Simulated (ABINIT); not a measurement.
Two runs on BP (P6_3mc).

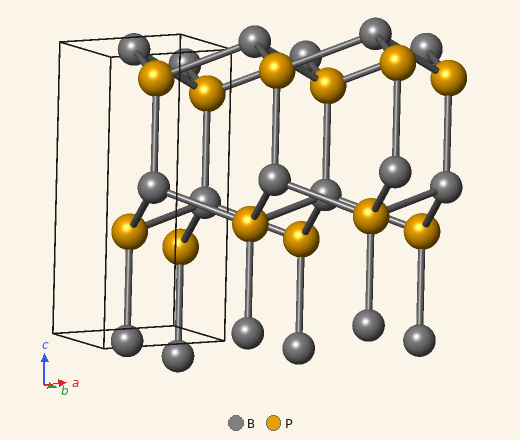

The structure (boron grey, phosphorus orange). 3×2×1 cells are drawn. Some periodic images of atoms are drawn too.

```
B P
1.0
     3.18832    0.00000    0.00000
    -1.59416    2.76116    0.00000
     0.00000    0.00000    5.29007
B P
2 2
Direct
  0.66667 0.33333 0.50041
  0.33333 0.66667 0.00041
  0.66667 0.33333 0.87459
  0.33333 0.66667 0.37459
```

The cell and positions are those that the Materials Project relaxed with its own functionals (PBE, PBE+U or r2SCAN), kept fixed. This is not the form that BP usually takes at ambient conditions.

The first (ABINIT, G0W0 on LDA, norm-conserving files, 3×3×2 mesh, 51 bands, screening to 106.1 eV, Godby-Needs plasmon pole) moved the gap on the mesh from 0.92 eV to 1.61 eV.

Q: What gap does the second give (ABINIT, evGW0 on LDA, norm-conserving files, 3×3×2 mesh, 51 bands, screening to 106.1 eV, Godby-Needs plasmon pole, carried to self-consistency)?

1.70 eV, that is +0.09 eV from the first. Updating the levels in G widens the gap a little.

The 3×3×2 mesh is coarse for this cell, which bears on the long-range parts of exchange and screening.

Wall times in the study that this comes from, which may hold more runs than are used here (ABINIT, LDA, BP, 4 atoms, cutoff 34 Ha), all on 4 MPI ranks of Arm Neoverse V2, shared host:

| run | k-mesh | bands | screening cutoff | frequencies | runs | wall time |
| --- | --- | --- | --- | --- | --- | --- |
| SCF | 6×6×4 | – | – | – | 1 | 5.7 s |
| states at fixed density | 3×3×2 | 55 | – | – | 1 | 6.3 s |
| screening | 3×3×2 | 51 | 3.9 Ha | plasmon pole | 1 | 3.3 s |
| G0W0 self-energy | 3×3×2 | 51 | 3.9 Ha | plasmon pole | 1 | 2.6 s |
| evGW0 self-energy, one cycle | 3×3×2 | 51 | 3.9 Ha | plasmon pole | 3 | 9.5 s each |

Each time is that of one step. Some steps read the files of earlier runs, which need not all be listed here.

[Paths, hosts, dates, memory and timing lines, banners, echoed tables and standing remarks are left out of the program output.]

[Logs are printed without paths, hosts, clocks, repeated set-up lines and the standing remarks that a program may print on its own settings, such as how far it seeks lower states.]

[Runs of the session that timed out or met a known fault of the program may be left out.]

[Hosts, paths, dates, database ids (printed as entryN), source tags and the programs' standing remarks are cut or masked in the printed files.]

[G0W0 gaps are taken among the corrected bands and points alone; a level outside them can change the order at an edge.]

[Where the unnamed code stands beside ABINIT at settings called matched, ABINIT's density can come from a denser mesh and the files from another edition; pairs whose starting gaps differed by over 0.03 eV were left out, so agreement reads better than it is.]
